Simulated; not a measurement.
# GaHClO (charge −1): single-point calculation

- system: GaHClO, charge −1
- method: RKS r2SCAN-D4/def2-TZVPPD

The geometry comes from this level: PBE0-D4/def2-TZVPD.

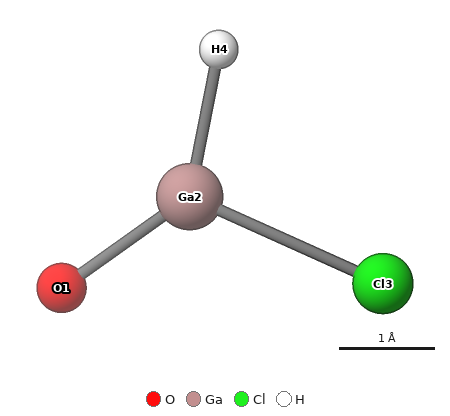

The structure (ball-and-stick view, seen at a tilt; atoms are numbered from 1 in the order of the input). Sticks mark near contacts.

### Input
```yaml
crystal:
  periodic: [false, false, false]
  atoms:
    - {symbol: O, position_ang: [-1.850043, -0.081608, -0.251000]}
    - {symbol: Ga, position_ang: [-0.184419, 0.172703, -0.089990]}
    - {symbol: Cl, position_ang: [1.214252, -1.453951, 0.706341]}
    - {symbol: H, position_ang: [0.820209, 1.362856, -0.365351]}
basis:
  gaussian: {orbitals: "def2-TZVPPD.json"}
total_charge: -1
hamiltonian: {xc: r2scan, dispersion: d4}
```

Launched with:
```bash
dft run in.yaml --threads 2 --pin off --events-out ev --progress --plain --max-ram 4352MiB
```

### Log
```
Functional definition: r2SCAN
  name "r2SCAN"
  cite "Furness, Kaplan, Ning, Perdew & Sun, J. Phys. Chem. Lett. 11, 8208 (2020) doi:10.1021/acs.jpclett.0c02405"
  cite "Furness, Kaplan, Ning, Perdew & Sun, J. Phys. Chem. Lett. 11, 9248 (2020) doi:10.1021/acs.jpclett.0c03077"
  parent r2scan
  parameter k0 = 0.174
  parameter k1 = 0.065
  parameter a1 = 4.9479
  exchange = r2scan_x(k0 = k0, k1 = k1, a1 = a1)
  correlation = r2scan_c
943 factors; their error is unknown
mean field evaluation 1: about -66962.4601 eV, gradient 4.7e1 eV
mean field evaluation 2: about -66858.7081 eV, gradient 1.9e2 eV
mean field evaluation 4: about -66965.9665 eV, gradient 1.2e1 eV
mean field evaluation 8: about -66966.1505 eV, gradient 1.3e-1 eV
mean field evaluation 16: about -66966.1214 eV, gradient 3.8e-4 eV
mean field -66966.12142025 eV, -2460.9595709267 hartree, gradient 3.7e-5 eV, S^2 0.000000; 0 other end points of the search recorded, 0 dependent functions left out
reference -66966.12143709 eV, -2460.9595715455 hartree; 29, 29 occupied and 133, 133 virtual orbitals, 943 factors
Total energy: -66966.14219969 eV, -2460.9603345570 hartree
```

### Summary

```tsv
quantity	value
outcome	converged
total energy	−66966.1422 eV
mean-field energy	−66966.1214 eV
dispersion energy	−0.0208 eV
SCF solution under orbital rotations	stable
hardware	2 threads of Intel Xeon @ 2.90GHz, 31 GiB of memory available, shared host
wall time	3.1 s (CPU time 5.7 s)
peak memory	0.22 GiB
```
